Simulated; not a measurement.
## Single-point calculation of Rh

System: Rh (2 atoms in the cell).
Method: DFT, r2SCAN, dispersion d3bjatm, plane waves, PAW, spin-polarised.

The structure derives from an entry of the Crystallography Open Database. Figures and captions count atoms from 1; the log counts them from 0 in places.

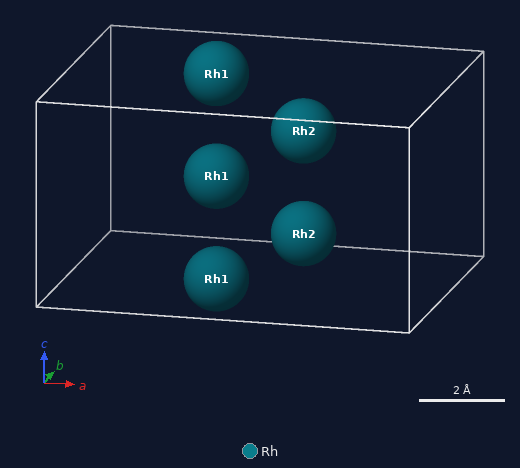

*The structure (spheres-only view of the 2 repeat of the cell, with the vacuum cut short, seen slightly off an axis; atoms are numbered from 1 in the order of the input).*

### The input
```yaml
crystal:
  lattice:
    - [10.1, 0.0, 0.0]
    - [0.0, 9.3, 0.0]
    - [0.0, 0.0, 2.5257928506]
  atoms:
    - { symbol: Rh, position: [0.3942736128, 0.5, 0.0], spin: 1.5 }
    - { symbol: Rh, position: [0.6057263872, 0.5, 0.5], spin: 1.5 }
basis:
  ecutwfc: 500
kpoints:
  mp_grid: { grid: [1, 1, 15] }
hamiltonian:
  xc: r2scan
  dispersion: d3bjatm
scf:
  occupations: { method: gaussian, width: 0.05 }
output:
  forces: true
  eigenvalues: true
  stress: true
magnetization:
  spin_polarized: true
```

Launched with:
```bash
dft run input.yaml --threads 2 --pin off --max-ram 5120MiB --backend cpu --events-out ev --progress --plain --runs-dir out
```

### Output
```
Engine: dft, x86_64-unknown-linux-gnu
Pseudopotentials: kind: paw
Pseudopotential: Rh, paw, valence charge 17, recommended cutoff 500 eV (meta_gga), Rh.paw
Functional definition: r2SCAN
  parameter k0 = 0.174
  parameter k1 = 0.065
  parameter a1 = 4.9479
  exchange = r2scan_x(k0 = k0, k1 = k1, a1 = a1)
  correlation = r2scan_c
Crystal: 2 atoms, lattice volume = 237.248 Å³
Basis set: ecut = 500 eV, 6061 PW (Γ), exchange–correlation on 300×288×80 points (64 copies of the dense FFT grid, shifted against one another)
Bands: 23, of which v1, the nominal top of the filled ones, is band 17 counted from 1 (16 counted from 0)
Symmetry: 8 space group operations
Space group: Pmma (ITA 51), of the structure as read, at distance tolerance 6.2e-5 Å
Magnetic group: BNS 51.289 (UNI 387), of the structure as read, at distance tolerance 6.2e-5 Å
k-points: 8 of 15
Non-local potential: Rh, projectors of the file, l = 0: 3, l = 1: 2, l = 2: 2, l = 3: 1
PAW form: soft (Blöchl's): semilocal exchange-correlation on the pseudo side does not see the compensation charge
PAW frozen core: Rh, regenerated for the run's functional (the file was generated under x = pbe(κ = 0.804, μ = 0.2195149727645171), c = pbe(β = 0.06672455060314922))
PAW one-centre angular grid: Rh, 590 points (default); XC on 160 Gauss nodes
Initial density: superposition of atomic densities (neutral atoms: chi_scale 0, normalization atom)
Starting moments: Σ|m| = 3 μB on 2 of 2 sites
Initial wavefunctions: pseudopotential atomic-orbital guess
Functional: x = r2scan, c = r2scan; τ floored in thin density (d = 2e-4 eV/Å³)
SCF iter   1: F=—  HF=-12825.685282 eV  |F-HF|=—  |Δ(HF+E_count)|=         —  Δρ=1.39e-2 (↑9.52e-3 ↓1.39e-2)  dr2=2.20e0  dr2_τ=1.14e-2  dr2_m=5.26e-2  M=3.025 μB ∫|m|=3.035 μB  β_m=1.00  ethr=3.10e-3  ⟨swp⟩=6.6  Hψ=1773  notcnv=0
Mixer restart at iter 1: flushing history
preconditioner: auto → LDOS  [metal: Δε(μ)=0.047 eV  Ē_g=5.973 eV  σ=0.050 eV  W_gap=0.47  n_scr=26 (ndim 8)  ℏωp=10.2 eV  f_vac=0.714  D(μ)=3.95/eV (n_scr^D=20)]
spin=Collinear: LDOS preconditioning applied to the charge; magnetization (m = ρ↑ − ρ↓) channel mixes plain (no charge-response kernel on spin).
SCF iter   2: F=—  HF=-12825.183452 eV  |F-HF|=—  |Δ(HF+E_count)|=   5.02e-1  Δρ=7.08e-3 (↑5.12e-3 ↓7.08e-3)  dr2=4.10e-1  dr2_τ=8.03e-3  dr2_m=7.13e-3  M=2.897 μB ∫|m|=2.964 μB  β_m=1.00  ethr=3.10e-3  ⟨swp⟩=2.3  Hψ=722  notcnv=0  defer=15  κ⁻¹=1.0e0(r=1)
preconditioner: auto → Resta (q_TF=auto, 1.974 Å⁻¹)  ε∞=4.0  [insulator: Δε(μ)=0.105 eV  Ē_g=5.858 eV  σ=0.050 eV  W_gap=0.51  n_scr=26 (ndim 8)  ℏωp=10.2 eV  f_vac=0.718  D(μ)=5.00/eV (n_scr^D=26)  ε∞_Penn≈4.0  vacuum switching on, ρ_ref=2.5e-3 e/Å³]
spin=Collinear: Resta preconditioning applied to the charge; magnetization (m = ρ↑ − ρ↓) channel mixes plain (no charge-response kernel on spin).
SCF iter   3: F=—  HF=-12825.231205 eV  |F-HF|=—  |Δ(HF+E_count)|=   4.78e-2  Δρ=3.89e-3 (↑3.59e-3 ↓3.89e-3)  dr2=1.03e-1  dr2_τ=7.14e-4  dr2_m=1.20e-3  M=2.889 μB ∫|m|=3.000 μB  β_m=1.00  ethr=1.21e-3  ⟨swp⟩=2.8  Hψ=619  notcnv=0  defer=15  κ⁻¹=3.5e-2(r=2)
SCF iter   4: F=—  HF=-12825.413942 eV  |F-HF|=—  |Δ(HF+E_count)|=         —  Δρ=1.40e-2 (↑2.27e-3 ↓1.40e-2)  dr2=1.28e-1  dr2_τ=4.06e-3  dr2_m=9.29e-2  M=2.837 μB ∫|m|=2.957 μB  β_m=1.00  ethr=3.03e-4  ⟨swp⟩=3.3  Hψ=593  notcnv=0  defer=14  κ⁻¹=3.5e-2(r=2)
SCF iter   5: F=—  HF=-12825.301478 eV  |F-HF|=—  |Δ(HF+E_count)|=   1.12e-1  Δρ=1.47e-3 (↑1.37e-3 ↓1.47e-3)  dr2=9.44e-3  dr2_τ=1.14e-3  dr2_m=9.82e-4  M=2.865 μB ∫|m|=2.980 μB  β_m=1.00  ethr=1.47e-4  ⟨swp⟩=3.0  Hψ=778  notcnv=0  defer=14  κ⁻¹=3.5e-2(r=2)
SCF iter   6: F=—  HF=-12825.302096 eV  |F-HF|=—  |Δ(HF+E_count)|=   6.18e-4  Δρ=1.19e-3 (↑7.38e-4 ↓1.19e-3)  dr2=3.54e-3  dr2_τ=3.45e-4  dr2_m=4.21e-4  M=2.876 μB ∫|m|=2.991 μB  β_m=1.00  ethr=2.78e-5  ⟨swp⟩=2.1  Hψ=700  notcnv=0  defer=19  κ⁻¹=2.1e-3(r=3)
SCF iter   7: F=—  HF=-12825.305642 eV  |F-HF|=—  |Δ(HF+E_count)|=   3.55e-3  Δρ=6.94e-4 (↑5.55e-4 ↓6.94e-4)  dr2=1.54e-3  dr2_τ=6.34e-5  dr2_m=2.54e-5  M=2.891 μB ∫|m|=3.004 μB  β_m=1.00  ethr=1.04e-5  ⟨swp⟩=2.5  Hψ=670  notcnv=0  defer=19  κ⁻¹=5.4e-4(r=4)
SCF iter   8: F=—  HF=-12825.309402 eV  |F-HF|=—  |Δ(HF+E_count)|=   3.76e-3  Δρ=4.02e-4 (↑4.02e-4 ↓2.80e-4)  dr2=4.52e-4  dr2_τ=8.49e-6  dr2_m=1.78e-5  M=2.905 μB ∫|m|=3.018 μB  β_m=1.00  ethr=4.52e-6  ⟨swp⟩=2.5  Hψ=641  notcnv=0  defer=19  κ⁻¹=1.2e-4(r=5)
SCF iter   9: F=—  HF=-12825.311196 eV  |F-HF|=—  |Δ(HF+E_count)|=   1.79e-3  Δρ=1.32e-4 (↑1.06e-4 ↓1.32e-4)  dr2=7.39e-5  dr2_τ=1.28e-6  dr2_m=3.74e-6  M=2.912 μB ∫|m|=3.027 μB  β_m=1.00  ethr=1.33e-6  ⟨swp⟩=2.1  Hψ=651  notcnv=0  defer=19  κ⁻¹=3.0e-5(r=6)
SCF iter  10: F=—  HF=-12825.311544 eV  |F-HF|=—  |Δ(HF+E_count)|=   3.48e-4  Δρ=6.99e-5 (↑6.90e-5 ↓6.99e-5)  dr2=2.49e-5  dr2_τ=4.77e-7  dr2_m=2.58e-7  M=2.915 μB ∫|m|=3.030 μB  β_m=1.00  ethr=2.17e-7  ⟨swp⟩=2.1  Hψ=548  notcnv=0  defer=19  κ⁻¹=1.1e-5(r=7)
SCF iter  11: F=—  HF=-12825.311798 eV  |F-HF|=—  |Δ(HF+E_count)|=   2.54e-4  Δρ=3.09e-5 (↑3.09e-5 ↓2.80e-5)  dr2=6.07e-6  dr2_τ=7.28e-8  dr2_m=1.04e-7  M=2.915 μB ∫|m|=3.030 μB  β_m=1.00  ethr=7.32e-8  ⟨swp⟩=2.1  Hψ=557  notcnv=0  defer=19  κ⁻¹=1.3e-6(r=8)
SCF iter  12: F=—  HF=-12825.311908 eV  |F-HF|=—  |Δ(HF+E_count)|=   1.10e-4  Δρ=1.61e-5 (↑1.29e-5 ↓1.61e-5)  dr2=1.59e-6  dr2_τ=1.57e-8  dr2_m=1.02e-7  M=2.916 μB ∫|m|=3.031 μB  β_m=1.00  ethr=1.78e-8  ⟨swp⟩=2.7  Hψ=632  notcnv=0  defer=19  κ⁻¹=2.3e-6(r=8)
SCF iter  13: F=—  HF=-12825.311937 eV  |F-HF|=—  |Δ(HF+E_count)|=   2.94e-5  Δρ=6.01e-6 (↑6.01e-6 ↓5.43e-6)  dr2=2.61e-7  dr2_τ=2.88e-9  dr2_m=1.08e-8  M=2.916 μB ∫|m|=3.031 μB  β_m=1.00  ethr=4.67e-9  ⟨swp⟩=2.5  Hψ=564  notcnv=0  defer=19  κ⁻¹=2.4e-5(r=8)
SCF iter  14: F=—  HF=-12825.311935 eV  |F-HF|=—  |Δ(HF+E_count)|=   1.82e-6  Δρ=2.89e-6 (↑2.89e-6 ↓2.71e-6)  dr2=3.95e-8  dr2_τ=7.66e-10  dr2_m=1.63e-9  M=2.916 μB ∫|m|=3.031 μB  β_m=1.00  ethr=7.68e-10  ⟨swp⟩=2.0  Hψ=508  notcnv=0  defer=19  κ⁻¹=1.4e-5(r=8)
SCF iter  15: F=-12825.311934 eV  HF=-12825.311935 eV  |F-HF|=1.30e-7  |Δ(HF+E_count)|=   9.47e-7  Δρ=1.87e-6 (↑1.27e-6 ↓1.87e-6)  dr2=1.42e-8  dr2_τ=1.99e-10  dr2_m=6.24e-10  M=2.916 μB ∫|m|=3.031 μB  ethr=1.16e-10  ⟨swp⟩=8.8  Hψ=1662  notcnv=0
SCF 1 converged in 15 iterations: F = -12825.311934 eV  dr2 = 1.42e-8
  greatest PAW one-centre occupation: 1.002 electrons in one spin orbital (limit 2), on the Rh atom at site 1 (counted from 0), in its partial waves of l = 1
Symmetry: 4 space group operations
Initial density: read from a saved state, or passed on in memory by an earlier SCF of this step, an earlier step, the calling program or the single point that the run made first
Starting moments: Σ|m| = 3 μB on 2 of 2 sites; this step starts from the density that it was given
Initial wavefunctions: those read from a saved state, or passed on in memory by an earlier step or the calling program
iter 1 solved again at ethr=4.17e-11 eV; its pass at ethr=2.94e-6 eV (dr2=1.42e-8 eV) is discarded
SCF iter   1: F=—  HF=-12825.311935 eV  |F-HF|=—  |Δ(HF+E_count)|=         —  Δρ=1.87e-6 (↑1.27e-6 ↓1.87e-6)  dr2=1.42e-8  dr2_τ=1.99e-10  dr2_m=6.23e-10  M=2.916 μB ∫|m|=3.031 μB  ethr=4.17e-11  ⟨swp⟩=1.0  Hψ=1883  notcnv=0
preconditioner: auto → Resta (q_TF=auto, 1.974 Å⁻¹)  ε∞=4.1  [insulator: Δε(μ)=0.088 eV  Ē_g=5.787 eV  σ=0.050 eV  W_gap=0.78  n_scr=26 (ndim 8)  ℏωp=10.2 eV  f_vac=0.736  D(μ)=1.20/eV (n_scr^D=8)  ε∞_Penn≈4.1  vacuum switching on, ρ_ref=2.4e-3 e/Å³]
spin=Collinear: Resta preconditioning applied to the charge; magnetization (m = ρ↑ − ρ↓) channel mixes plain (no charge-response kernel on spin).
SCF iter   2: F=—  HF=-12825.313311 eV  |F-HF|=—  |Δ(HF+E_count)|=   1.38e-3  Δρ=2.14e-3 (↑1.03e-3 ↓2.14e-3)  dr2=2.15e-2  dr2_τ=2.53e-4  dr2_m=1.22e-3  M=2.929 μB ∫|m|=3.048 μB  ethr=2.94e-6  ⟨swp⟩=1.0  Hψ=1926  notcnv=0
SCF iter   3: F=—  HF=-12825.312341 eV  |F-HF|=—  |Δ(HF+E_count)|=   9.70e-4  Δρ=2.04e-4 (↑1.55e-4 ↓2.04e-4)  dr2=2.39e-4  dr2_τ=3.48e-6  dr2_m=1.65e-5  M=2.927 μB ∫|m|=3.043 μB  ethr=2.94e-6  ⟨swp⟩=1.0  Hψ=1112  notcnv=0
SCF iter   4: F=—  HF=-12825.312316 eV  |F-HF|=—  |Δ(HF+E_count)|=   2.55e-5  Δρ=2.86e-5 (↑2.86e-5 ↓2.33e-5)  dr2=6.60e-6  dr2_τ=1.36e-7  dr2_m=1.52e-7  M=2.926 μB ∫|m|=3.042 μB  ethr=8.05e-7  ⟨swp⟩=1.0  Hψ=929  notcnv=0
an SCF along what the orbitals of the run's state read of its open shells (or to have them read: on a GPU, or by another smearing), with 4 of the crystal's symmetry operations given up, reached no lower state that the run goes on to. This is no proof of a minimum
this state was not tested for a lower state beside it, because the mixer in use, unlike msr1, does not test its closes by its own steps (another_mixer; see scf.mixing.algorithm and scf.lower_state_search)
SCF converged after 15 iterations
Magnetization: 2.9159 μB (18.4579 up, 15.5421 down)
Absolute magnetization: 3.0303 μB (∫|ρ↑−ρ↓|, with the PAW one-centre terms)
Spin contamination: 0.0216 ħ² per cell (⟨S²⟩ above its minimum at these occupations)
Per-site moments (μB) at R_I (Å): [(1.25378053877485, 1.0234661714384965), (1.2537805387748502, 1.0234661714384965)]
Free energy (F): -12825.311934 eV
Harris-Foulkes:  -12825.311935 eV  (|F-HF|=1.30e-7)
Internal energy: -12825.310435 eV  (E = F + TS)
E sigma→0 (E₀):  -12825.311185 eV
Entropy (-TS):   -0.001499 eV (-0.749 meV/atom)
Fermi energy:    -1.518508 eV
--- Per-component energies (eV) ---
  E_band       = -979.405681
  E_kinetic    = 1144.198162
  E_local      = -13636.717584  (includes V_loc(G=0)·N_el)
  E_nonlocal   = 722.268485
  E_hartree    = 5962.640163
  E_xc         = -427.352127
  E_vxc        = -620.202750  (∫ρ·V_xc dr)
  E_paw        = -7213.569378  (= ΣΔE_a)
  E_vpaw       = -557.248535  (= ΣTr[D̂ρ^β])
  E_aug_tail   = 0.001314  (compensation charges beyond the density's cutoff)
  E_vtau       = 43.023536  (kinetic-family band-sum trace: ∫τ·v_τ [+ j·A + Jᵃ·Aᵃ] dr)
  E_ewald      = 624.033620
  E_disp       = -0.073172  (pairwise vdW)
  E_core_change = -0.739919  (= ΣΔE_core)
  E_smearing   = -0.001499  (= −TS)
  E_closure    = -0.000000  (closes the sum)
  Σ components = -12825.311934   (vs F -12825.311934, Δ=0.00e0)
--- Forces (eV/Å), atoms counted from 1 ---
  atom   1  Rh     0.00336330     0.00000000     0.00000000
  atom   2  Rh    -0.00336330     0.00000000     0.00000000
  max |Σ_I F_I| component: 4.34e-19 eV/Å
--- Stress (GPa, compression-positive) ---
       -0.036743       0.000000       0.000000
        0.000000      -0.021884       0.000000
        0.000000       0.000000      -0.059585
  P = ⅓ Tr σ = -0.0394 GPa (-0.394 kbar)
--- Band table (eV; the first three rows and the last of 16) ---
  k-point 0 ↑: bands = ["-82.4808", "-82.3737", "-50.0240", "-49.4180", "-49.4089", "-49.3393", "-49.2644", "-49.2449", "-7.1650", "-6.4758", "-5.2971", "-4.6649", "-3.5222", "-3.4609", "-3.2369", "-2.7645", "-2.2173", "-1.7432", "-1.5582", "-0.9482", "0.6351", "1.0308", "3.2841"]
  k-point 1 ↑: bands = ["-82.4759", "-82.3711", "-50.0168", "-49.4782", "-49.3831", "-49.3349", "-49.2964", "-49.2425", "-6.9886", "-6.2781", "-5.2651", "-4.6468", "-3.7192", "-3.4595", "-3.2938", "-2.6791", "-2.3094", "-2.0043", "-1.3465", "-1.2896", "0.9065", "1.3648", "3.4037"]
  k-point 2 ↑: bands = ["-82.4617", "-82.3637", "-49.9974", "-49.5821", "-49.3843", "-49.3766", "-49.3222", "-49.2359", "-6.4955", "-5.7347", "-5.1784", "-4.5915", "-4.2022", "-3.5066", "-3.2709", "-2.5626", "-2.5557", "-2.4921", "-1.9035", "-0.8373", "1.5296", "2.0235", "3.7500"]
  k-point 7 ↓: bands = ["-80.9892", "-80.9771", "-48.7911", "-48.7873", "-48.1832", "-48.1265", "-47.7313", "-47.7209", "-5.5690", "-5.5201", "-4.1411", "-4.0934", "-1.8564", "-1.7053", "-1.1805", "-0.9123", "-0.6816", "-0.5333", "2.8845", "3.8765", "6.8405", "6.8525", "7.0848"]
```

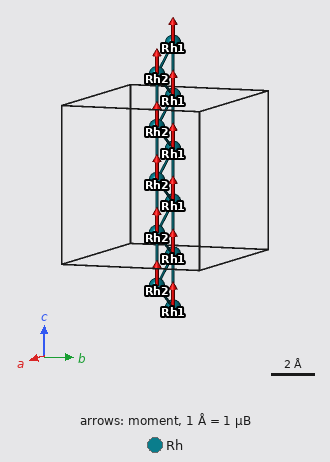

*Magnetic moments of the sites as red arrows (ball-and-stick view of the 3 repeat of the cell, with the vacuum cut short, seen slightly off an axis; bonded neighbours outside the cell are drawn too; atoms are numbered from 1 in the order of the input); small moments hardly show. The run is collinear, so the axis drawn is arbitrary.*

Site moments: Rh1, Rh2 (1.25 μB). They are counted near the atoms and needn't add up to the moment of the cell.

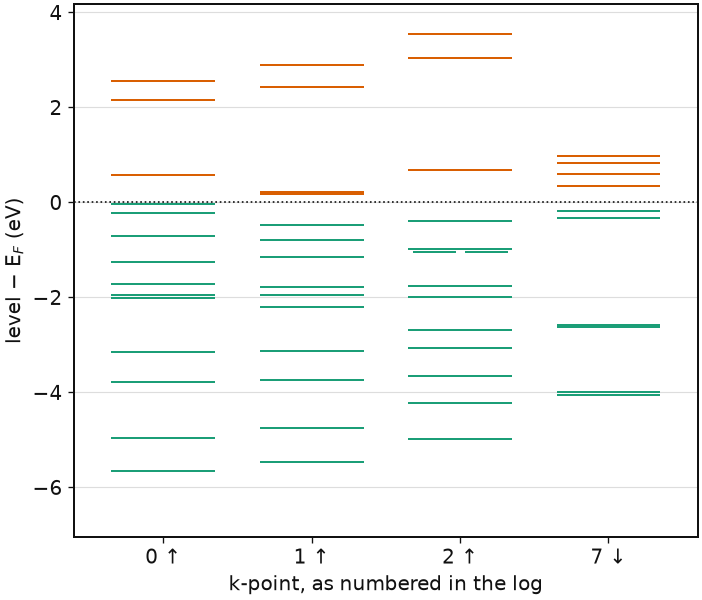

*Kohn–Sham levels near the Fermi level (dotted) at the few k-points that the log prints; levels within 0.02 eV of each other stand side by side.*

The system is metallic on the full mesh.

### Key numbers

| quantity | value |
| --- | --- |
| outcome | converged |
| electrons treated | 34 |
| free energy | −12825.3119 eV |
| Fermi energy | −1.519 eV |
| gap on the k-point mesh | none (metallic) |
| net moment of the cell | 2.92 μB |
| integrated absolute moment | 3.03 μB |
| largest force (length of the vector) | 0.003 eV/Å |
| hardware | 2 threads of Intel Xeon @ 2.70GHz, 189 GiB of memory available, shared host |
| wall time | 77 s (CPU time 2.3 min) |
| peak memory | 1 GiB |

Settings chosen away from the usual ones: hamiltonian.dispersion set to d3bjatm. The program warns: the state was not tested for a lower one.
